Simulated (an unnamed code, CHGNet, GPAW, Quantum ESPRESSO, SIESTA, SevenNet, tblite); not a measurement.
## Running void in P4S5 (90 atoms) with SIESTA

Wanted: SIESTA inputs and outputs for void in P4S5 (90 atoms), checked against a plane-wave reference.

Main program and level: SIESTA 5.4.2; the method is named at each step.

### Step 1. The starting structure

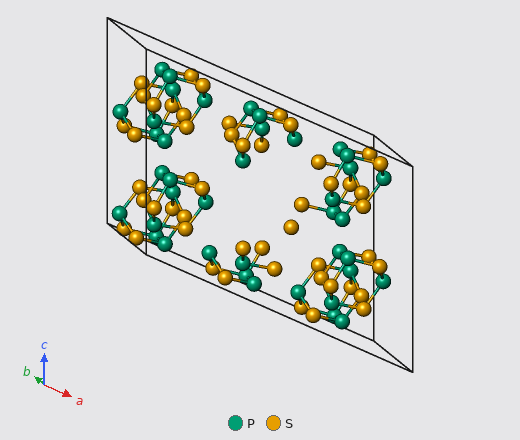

The cell as given, slightly off an axis (phosphorus teal, sulfur orange).

The cell holds 90 atoms: 40 P and 50 S. Its edges and angles: a = 19.167 Å, b = 10.966 Å, c = 13.226 Å, α = 90.0°, β = 115.6°, γ = 90.0°. It derives from P4S5 (P2_1/m (measured, COD)), repeated 3×1×2. P2_1/m (COD entry) P4S5 (cell 6.389, 10.97, 6.613, 90, 115.7, 90), 3 x 1 x 2 conventional cells, the 8 P, 10 S nearest the centre removed; not relaxed, displaced by a Gaussian of 0.02 Å. Then every atom was moved at random, 0.02 Å r.m.s. a Cartesian component. Nearest the centre at fractional (0.533, 0.525, 0.521): P50 at 4.50 Å, P51 at 4.58 Å, S53 at 4.81 Å, S43 at 4.87 Å, S54 at 4.93 Å, S10 at 4.98 Å, P81 at 5.01 Å, S57 at 5.08 Å.

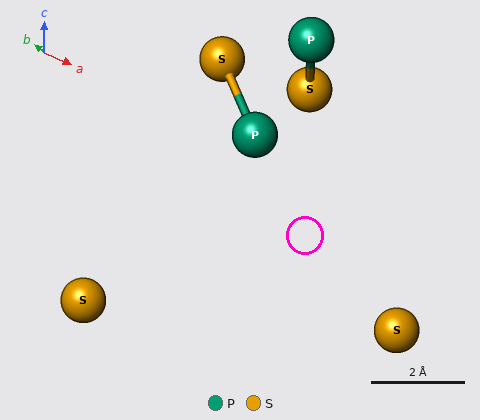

The atoms within 5 Å of the centre. A ring marks the centre wherever it is empty. Bonds to atoms that aren't drawn are left out.

The yardstick, on the same geometry:

```
method                 : Kohn-Sham DFT, PBE, SSSP efficiency 1.3.0 pseudopotentials, plane waves (Quantum ESPRESSO 7.5); sssp-pbe-1.3.0-efficiency, cutoffs 45/360 Ry, Γ point
r.m.s. force component : 0.614 eV/Å
longest force          : 2.958 eV/Å
pressure               : 1.13 GPa
time                   : 11 min on 4 MPI ranks of Intel Xeon 6975P-C (Granite Rapids), shared host
CPU time               : 45 min
```

### Step 2. PBE, DZP, shift 0.01 Ry, mesh 300 Ry

Method: Kohn-Sham DFT, PBE, PseudoDojo 0.4.1 norm-conserving pseudopotentials (converted to PSML), numerical atomic orbitals (DZP), diagonalisation.

The .psml files are PseudoDojo norm-conserving potentials that we converted to this format, checked against plane waves on the same files for H, C, O, Si, Ge and Ca alone.

The input, input.fdf:

```
SystemLabel cell
NumberOfAtoms 90
NumberOfSpecies 2
%block ChemicalSpeciesLabel
  1 15 P
  2 16 S
%endblock ChemicalSpeciesLabel
LatticeConstant 1.0 Ang
%block LatticeVectors
  19.16700 0.00000 0.00000
  0.00000 10.96600 0.00000
  -5.72517 0.00000 11.92265
%endblock LatticeVectors
PAO.BasisSize DZP
PAO.EnergyShift 0.01 Ry
XC.Functional GGA
XC.Authors PBE
MeshCutoff 300 Ry
%block kgrid_Monkhorst_Pack
  1 0 0 0.0
  0 1 0 0.0
  0 0 1 0.0
%endblock kgrid_Monkhorst_Pack
SolutionMethod diagon
OccupationFunction FD
ElectronicTemperature 580 K
SCF.Mixer.Method Pulay
SCF.Mixer.Weight 0.05
SCF.Mixer.History 8
SCF.Mix Hamiltonian
MaxSCFIterations 300
SCF.DM.Tolerance 1e-04
SCF.H.Tolerance 1.0e-3 eV
WriteForces T
Write.HirshfeldPop T
Write.VoronoiPop T
Write.DM F
Write.H F
XML.Write F
AtomicCoordinatesFormat Fractional
%block AtomicCoordinatesAndAtomicSpecies
  0.14067 0.14694 0.42753 1
  0.19408 0.64858 0.06998 1
  0.19121 0.85576 0.07239 1
  0.14098 0.35497 0.43003 1
  0.28875 0.24802 0.38909 1
  0.03930 0.75349 0.11373 1
  0.09536 0.24854 0.16871 1
  0.23841 0.74857 0.33273 1
  0.07464 0.10632 0.25954 2
  0.26070 0.60473 0.24569 2
  0.25944 0.89994 0.24164 2
  0.07722 0.39214 0.25557 2
  0.25454 0.10527 0.45706 2
  0.07998 0.60394 0.04172 2
  0.07667 0.89319 0.04077 2
  0.25656 0.39347 0.45738 2
  0.21361 0.25329 0.21536 2
  0.11435 0.74503 0.28533 2
  0.13972 0.14741 0.93048 1
  0.19292 0.64611 0.56987 1
  0.19255 0.85119 0.57212 1
  0.14054 0.35184 0.93233 1
  0.28492 0.24558 0.88189 1
  0.04181 0.74995 0.61087 1
  0.09614 0.25511 0.67083 1
  0.23922 0.75230 0.83070 1
  0.07316 0.10598 0.75989 2
  0.25795 0.60130 0.73897 2
  0.25723 0.89434 0.74221 2
  0.07616 0.39623 0.76104 2
  0.25702 0.10504 0.95918 2
  0.07497 0.60484 0.54003 2
  0.07771 0.89442 0.54147 2
  0.25594 0.39376 0.96119 2
  0.21771 0.25026 0.71268 2
  0.12157 0.74882 0.79488 2
  0.52822 0.64829 0.06760 1
  0.52822 0.85228 0.07626 1
  0.37568 0.74929 0.11548 1
  0.42867 0.25367 0.17134 1
  0.40792 0.10458 0.25400 2
  0.59360 0.88668 0.24287 2
  0.58900 0.10541 0.45986 2
  0.41371 0.60477 0.03886 2
  0.41026 0.89373 0.04016 2
  0.54774 0.25243 0.21156 2
  0.47622 0.14432 0.93096 1
  0.47478 0.35767 0.93391 1
  0.62291 0.25024 0.88614 1
  0.42890 0.25161 0.67015 1
  0.57320 0.74749 0.83452 1
  0.40752 0.10505 0.75420 2
  0.59189 0.89193 0.74110 2
  0.40828 0.39789 0.76168 2
  0.58720 0.10540 0.95717 2
  0.58989 0.39857 0.95886 2
[... 30 atom lines left out ...]
  0.74275 0.89470 0.53850 2
  0.92458 0.39229 0.96369 2
  0.88061 0.25117 0.70646 2
  0.78634 0.75467 0.79131 2
%endblock AtomicCoordinatesAndAtomicSpecies
```

Launch:

```console
> OMP_NUM_THREADS=1 mpirun -np 2 siesta < input.fdf > output.txt
```

The log of the run:

```text
Version         : 5.4.2
reinit: System Name:
reinit: System Label: cell
initatom: Reading input for the pseudopotentials and atomic orbitals ----------
Species number:   1 Atomic number:   15 Label: P
Species number:   2 Atomic number:   16 Label: S
Ground state valence configuration (from tables):   3s02  3p03  3d00  4f00
Ground state valence configuration (from tables):   3s02  3p04  3d00  4f00
---- Processing specs for species: P
GGA--PBE XC_GGA_X_PBE--XC_GGA_C_PBE pb
---- Processing specs for species: S
GGA--PBE XC_GGA_X_PBE--XC_GGA_C_PBE pb
P pseudopotential only contains V_ls up to l=2 -- lmxkb reset.
S pseudopotential only contains V_ls up to l=2 -- lmxkb reset.
Using PAO.SplitTailNorm
%block ChemicalSpeciesLabel
    1   15 P                       # Species index, atomic number, species label
    2   16 S                       # Species index, atomic number, species label
%endblock ChemicalSpeciesLabel
%block PAO.Basis                 # Define Basis set
P                     2                    # Species label, number of l-shells
 n=3   0   2                         # n, l, Nzeta
   4.859      3.414
   1.000      1.000
 n=3   1   2 P   1                   # n, l, Nzeta, Polarization, NzetaPol
   6.081      4.321
   1.000      1.000
S                     2                    # Species label, number of l-shells
 n=3   0   2                         # n, l, Nzeta
   4.449      3.085
   1.000      1.000
 n=3   1   2 P   1                   # n, l, Nzeta, Polarization, NzetaPol
   5.501      3.851
   1.000      1.000
%endblock PAO.Basis
coor:   Atomic-coordinates input format  =     Fractional
siesta: System type = bulk
initatomlists: Number of atoms, orbitals, and projectors:     90  1170  1620
siesta: ******************** Simulation parameters ****************************
Total number of electrons:   500.000000
Total ionic charge:   500.000000
 Kpoints in:            1 . Kpoints trimmed:            1
siesta: k-grid: Number of k-points = 1
siesta: k-points from Monkhorst-Pack grid
siesta: k-cutoff (effective) =     5.483 Ang
siesta: k-point supercell and displacements
siesta: k-grid:     1     0     0      0.000
siesta: k-grid:     0     1     0      0.000
siesta: k-grid:     0     0     1      0.000
                     ====================================
                        Single-point calculation
                     ====================================
outcell: Unit cell vectors (Ang):
       19.167000    0.000000    0.000000
        0.000000   10.966000    0.000000
       -5.725170    0.000000   11.922650
outcell: Cell vector modules (Ang)   :   19.167000   10.966000   13.226003
outcell: Cell angles (23,13,12) (deg):     90.0000    115.6500     90.0000
outcell: Cell volume (Ang**3)        :   2505.9660
Gamma-point calculation with multiply-connected orbital pairs
Folding of H and S implicitly performed
Gamma-point calculation with multiply-connected orbital pairs
Folding of H and S implicitly performed
new_DM -- step:     1
Initializing Density Matrix...
Attempting to read DM from file... Failed...
DM filled with atomic data:
InitMesh: MESH = 192 x 120 x 128 = 2949120
InitMesh: Mesh cutoff (required, used) =   300.000   318.549 Ry
stepf: Fermi-Dirac step function
        iscf     Eharris(eV)        E_KS(eV)     FreeEng(eV)     dDmax    Ef(eV) dHmax(eV)
   scf:    1   -22381.384646   -22472.088090   -22472.251516  0.885837 -4.535356 22.841765
   scf:    2   -22506.830915   -22504.480081   -22504.693676  1.022875 -4.420957  5.394530
   scf:    3   -22511.764425   -22509.554815   -22509.798309  0.195864 -4.451830  3.759645
   scf:    4   -22513.459781   -22512.431827   -22512.715296  0.236876 -4.445060  2.176416
   scf:    5   -22513.662532   -22513.452843   -22513.731070  0.125518 -4.469677  1.567571
   scf:    6   -22510.866373   -22513.201351   -22513.491143  0.238458 -4.454183  5.064576
[...]
scf:   24   -22515.374664   -22515.374652   -22515.685275  0.000103 -4.604084  0.001540
   scf:   25   -22515.374658   -22515.374655   -22515.685279  0.000102 -4.603841  0.001665
   scf:   26   -22515.374641   -22515.374648   -22515.685280  0.000094 -4.603790  0.000700
SCF Convergence by DM+H criterion
max |DM_out - DM_in|         :     0.0000935295
max |H_out - H_in|      (eV) :     0.0007003232
SCF cycle converged after 26 iterations
Using DM_out to compute the final energy and forces
siesta: E_KS(eV) =           -22515.3746
siesta: E_KS - E_eggbox =    -22515.3746
siesta: Atomic forces (eV/Ang):
     1   -0.841948   -0.273059    0.742520
     2    0.129811   -0.426309    0.196593
     3    0.796388    0.386447   -0.281656
     4   -0.302851    0.303550   -0.059119
     5    1.731470    0.081008   -0.560514
     6   -0.029143   -0.805340   -0.278224
[...]
88   -0.609925    0.547607   -0.232858
    89    0.382105    0.105968    0.369620
    90    1.287537   -0.044145    0.139955
----------------------------------------
   Tot   -0.002552   -0.005468   -0.000917
----------------------------------------
   Max    1.976657
   Res    0.652846    sqrt( Sum f_i^2 / 3N )
----------------------------------------
   Max    1.976657    constrained
Stress tensor Voigt[x,y,z,yz,xz,xy] (kbar):       -4.07      -10.59       -1.94       -1.56        2.28        1.26
(Free)E + p*V (eV/cell)   -22507.0294
Target enthalpy (eV/cell)   -22515.6853
siesta: Program's energy decomposition (eV):
siesta: Ebs     =     -5408.329462
siesta: Eions   =     41484.500256
siesta: Ena     =     13987.388545
siesta: Ekin    =      8016.318231
siesta: Enl     =      3193.460343
siesta: DEna    =       280.545654
siesta: DUscf   =        12.729229
siesta: Ex      =     -5900.182050
siesta: Ec      =      -621.134345
siesta: Exc     =     -6521.316395
siesta: Eharris =    -22515.374641
siesta: Etot    =    -22515.374648
siesta: FreeEng =    -22515.685280
siesta: Final energy (eV):
siesta:  Band Struct. =   -5408.329462
siesta:       Kinetic =    8016.318231
siesta:       Hartree =    9749.227039
siesta:         Exch. =   -5900.182050
siesta:         Corr. =    -621.134345
siesta:   Exch.-corr. =   -6521.316395
siesta:  Ion-electron =  -26411.013116
siesta:       Ion-ion =   -7348.590408
siesta:         Total =  -22515.374648
siesta:         Fermi =      -4.603790
siesta: Stress tensor (static) (eV/Ang**3):
siesta:    -0.002542    0.000789    0.001423
siesta:     0.000790   -0.006612   -0.000973
siesta:     0.001423   -0.000973   -0.001208
siesta: Cell volume =       2505.966029 Ang**3
siesta: Pressure (static):
siesta:                Solid            Molecule  Units
siesta:           0.00003762         -0.00007161  Ry/Bohr**3
siesta:           0.00345411         -0.00657451  eV/Ang**3
siesta:           5.53410187        -10.53353190  kBar
    Orbital volume contribution        =          40.890586 eV
    (Free)E + p_basis*V_orbitals       =      -22474.794694 eV
    (Free)Eharris+ p_basis*V_orbitals  =      -22474.794687 eV
Hirshfeld Atomic Populations:
Atom #   charge [q] valence [e]  Species
     1     0.040265    4.959735  P
     2     0.055582    4.944418  P
     3     0.045455    4.954545  P
     4     0.056509    4.943491  P
     5     0.083592    4.916408  P
     6     0.104504    4.895496  P
[...]
9    -0.047800    6.047800  S
    10    -0.052575    6.052575  S
    11    -0.043613    6.043613  S
    12    -0.059699    6.059699  S
    13    -0.040546    6.040546  S
    14    -0.074004    6.074004  S
[...]
--------------------
 Total    -0.000005
Voronoi Atomic Populations:
Atom #   charge [q] valence [e]  Species
[...]
80     0.094217    4.905783  P
    81     0.093712    4.906288  P
    82     0.130509    4.869491  P
[...]
88    -0.019477    6.019477  S
    89    -0.055682    6.055682  S
    90    -0.142632    6.142632  S
--------------------
 Total    -0.000004
```

Banners, paths, timers and routine set-up lines are dropped from the logs unmarked, and long logs keep their key lines alone; longer cuts are marked.

Numbers from this run, and their distance from the reference:

| Property | Result |
| --- | --- |
| r.m.s. force component | 0.6529 eV/Å |
| r.m.s. difference of force components | 203.6 meV/Å |
| longest difference of force vectors | 520.4 meV/Å |
| force difference over r.m.s. force | 33.17 % |
| slope of forces against the reference's | 1.01 |
| correlation of force components | 0.9502 |
| pressure | 0.5534 GPa |
| pressure difference | -0.5763 GPa |

This run lies far from the reference in forces at the same functional.

Length of the force difference by element (eV/Å):

```
element  atoms  mean  most
      P     40  0.36  0.52
      S     50  0.34  0.46
```

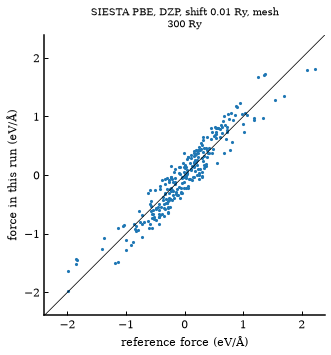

Force components against those of the reference; the line marks equality.

The surroundings of the centre named in the set-up, nearest first, numbered as they follow in the input and with coordinates relative to it.

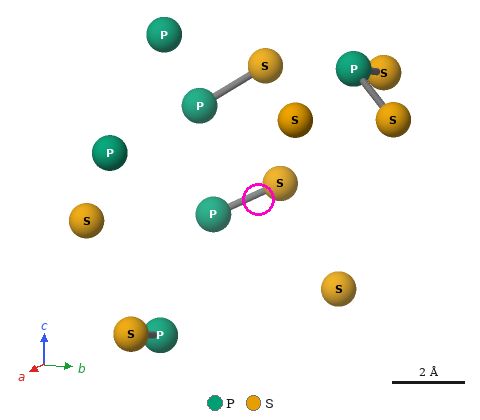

The atoms of the table, within 5.3 Å (arrows a, b, c point along x, y, z); some may hide others. A ring marks the centre wherever it is empty.

```
atom      x      y      z  distance (Å)  bonds  Hirshfeld charge (e)     Fx     Fy  Fz (eV/Å)
 P50  -2.84  -2.99   1.78          4.50      2                  0.07   0.35   0.26       0.74
 P51  -1.02   2.44   3.74          4.58      2                  0.09  -0.85   1.79      -1.46
 S53  -0.12   4.03   2.62          4.81      1                 -0.13  -0.86  -1.64       1.02
 S43   1.43  -4.60  -0.73          4.87      0                 -0.13   0.33  -0.02      -0.81
 S54  -3.76  -1.39   2.87          4.93      2                 -0.04   0.16  -0.05      -0.58
 S10  -3.64   0.88  -3.28          4.98      2                 -0.05   0.22  -0.18      -0.24
 P81   3.58  -2.98   1.83          5.01      2                  0.07  -0.72   0.96       0.04
 S57  -3.10   2.47   3.18          5.08      1                 -0.14   1.81  -0.12       1.04
 P40   0.01  -2.97  -4.17          5.12      2                  0.10   0.98  -1.52       0.98
 S46   2.06  -2.99  -3.69          5.18      1                 -0.10  -1.43  -0.06       0.05
 S16  -4.93  -1.44  -0.76          5.19      2                 -0.05  -0.31   1.06       0.86
  P5  -3.92  -3.03  -1.57          5.20      3                  0.08   1.73   0.08      -0.56
 S90   3.32   2.52   3.22          5.27      1                 -0.12   1.29  -0.04       0.14
 P49  -0.36  -3.01   4.35          5.30      2                  0.05  -0.26   0.32      -0.67
```

Forces lie 33 % from the reference's.

### Step 3. PBE, DZP, shift 0.04 Ry, mesh 300 Ry

Method: Kohn-Sham DFT, PBE, PseudoDojo 0.4.1 norm-conserving pseudopotentials (converted to PSML), numerical atomic orbitals (DZP), diagonalisation.

input.fdf, as its differences from that of step 2:

```diff
@@ -14,3 +14,3 @@
 PAO.BasisSize DZP
-PAO.EnergyShift 0.01 Ry
+PAO.EnergyShift 0.04 Ry
 XC.Functional GGA
```

The log of the run:

```text
Version         : 5.4.2
reinit: System Name:
reinit: System Label: cell
initatom: Reading input for the pseudopotentials and atomic orbitals ----------
Species number:   1 Atomic number:   15 Label: P
Species number:   2 Atomic number:   16 Label: S
Ground state valence configuration (from tables):   3s02  3p03  3d00  4f00
Ground state valence configuration (from tables):   3s02  3p04  3d00  4f00
---- Processing specs for species: P
GGA--PBE XC_GGA_X_PBE--XC_GGA_C_PBE pb
---- Processing specs for species: S
GGA--PBE XC_GGA_X_PBE--XC_GGA_C_PBE pb
[... lines left out ...]
stepf: Fermi-Dirac step function
        iscf     Eharris(eV)        E_KS(eV)     FreeEng(eV)     dDmax    Ef(eV) dHmax(eV)
[... lines left out ...]
SCF Convergence by DM+H criterion
[... lines left out ...]
SCF cycle converged after 28 iterations
[... lines left out ...]
   Max    2.533863
[... lines left out ...]
   Max    2.533863    constrained
Stress tensor Voigt[x,y,z,yz,xz,xy] (kbar):       79.27       62.28       81.80       -1.57        2.56        1.98
[... lines left out ...]
siesta: FreeEng =    -22396.649099
[... lines left out ...]
siesta:       Ion-ion =   -7812.127052
siesta:         Total =  -22396.312267
siesta:         Fermi =      -2.816085
siesta: Stress tensor (static) (eV/Ang**3):
siesta:     0.049477    0.001234    0.001599
siesta:     0.001234    0.038873   -0.000982
siesta:     0.001599   -0.000982    0.051054
siesta: Cell volume =       2505.966029 Ang**3
siesta: Pressure (static):
siesta:                Solid            Molecule  Units
siesta:          -0.00050610         -0.00068242  Ry/Bohr**3
siesta:          -0.04646798         -0.06265653  eV/Ang**3
siesta:         -74.44991935       -100.38682325  kBar
    Orbital volume contribution        =          23.745661 eV
    (Free)E + p_basis*V_orbitals       =      -22372.903438 eV
    (Free)Eharris+ p_basis*V_orbitals  =      -22372.903437 eV
Hirshfeld Atomic Populations:
Atom #   charge [q] valence [e]  Species
     1     0.020047    4.979953  P
     2     0.037215    4.962785  P
     3     0.027092    4.972908  P
[...]
9    -0.031779    6.031779  S
    10    -0.035144    6.035144  S
    11    -0.029611    6.029611  S
[...]
--------------------
 Total     0.000016
Voronoi Atomic Populations:
Atom #   charge [q] valence [e]  Species
[...]
81     0.078350    4.921650  P
    82     0.115774    4.884226  P
[...]
89    -0.044528    6.044528  S
    90    -0.121219    6.121219  S
--------------------
 Total     0.000016
```

Against the reference:

```yaml
r_m_s_force_component: 0.7226 eV/Å
r_m_s_difference_of_force_components: 238.9 meV/Å
longest_difference_of_force_vectors: 1110 meV/Å
force_difference_over_r_m_s_force: 38.9 %
slope_of_forces_against_the_reference_s: 1.117
correlation_of_force_components: 0.949
pressure: -7.445 GPa
pressure_difference: -8.575 GPa
```

This is a coarse setting, run to see what it loses.

Against the first run (33 %), the force difference from the reference is 39 %.

[end of part 1 of 2]

[Also dropped from logs without a mark: logging warnings of Python, and SIESTA's first energy breakdown and zero terms.]

[Logs are printed without paths, hosts, clocks, repeated set-up lines and the standing remarks that a program may print on its own settings, such as how far it seeks lower states.]

[Hosts, paths, dates, database ids (printed as entryN), source tags and the programs' standing remarks are cut or masked in the printed files.]
